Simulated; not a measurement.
# MoSe₂: electron bands, by element

Two layers of MoSe₂, with a = 3.288 Å in the plane. A PBE calculation with spin–orbit coupling by the program (a plane-wave cutoff of 420 eV and 6 × 6 × 1 k-points). The size of the dots shows how much of each state lies on each element, as shares of the weight projected on atoms.

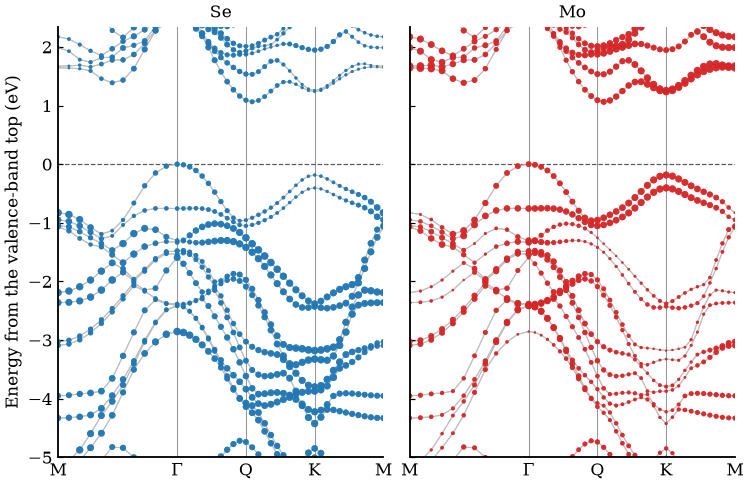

At the valence-band top, at Γ, 55 % of the weight lies on Mo and 45 % on Se. At the conduction-band bottom, between Q and K (about 9 % of the way from Q), 61 % of the weight lies on Mo and 39 % on Se. On the lines shown, the highest filled state is at Γ, the lowest empty one between Q and K (about 9 % of the way from Q). That makes an indirect gap of 1.06 eV. Vertical transitions start at 1.42 eV, at K. Gaps from PBE tend to fall short of measured ones, often by a third or more.

Run time: 90 s on 4 threads of AMD EPYC 7B13 (Zen 3), shared host (SCF and bands, PBE+D3(BJ), spin-orbit, MoSe2, 6 atoms, k-mesh 6×6×1, cutoff 420 eV).
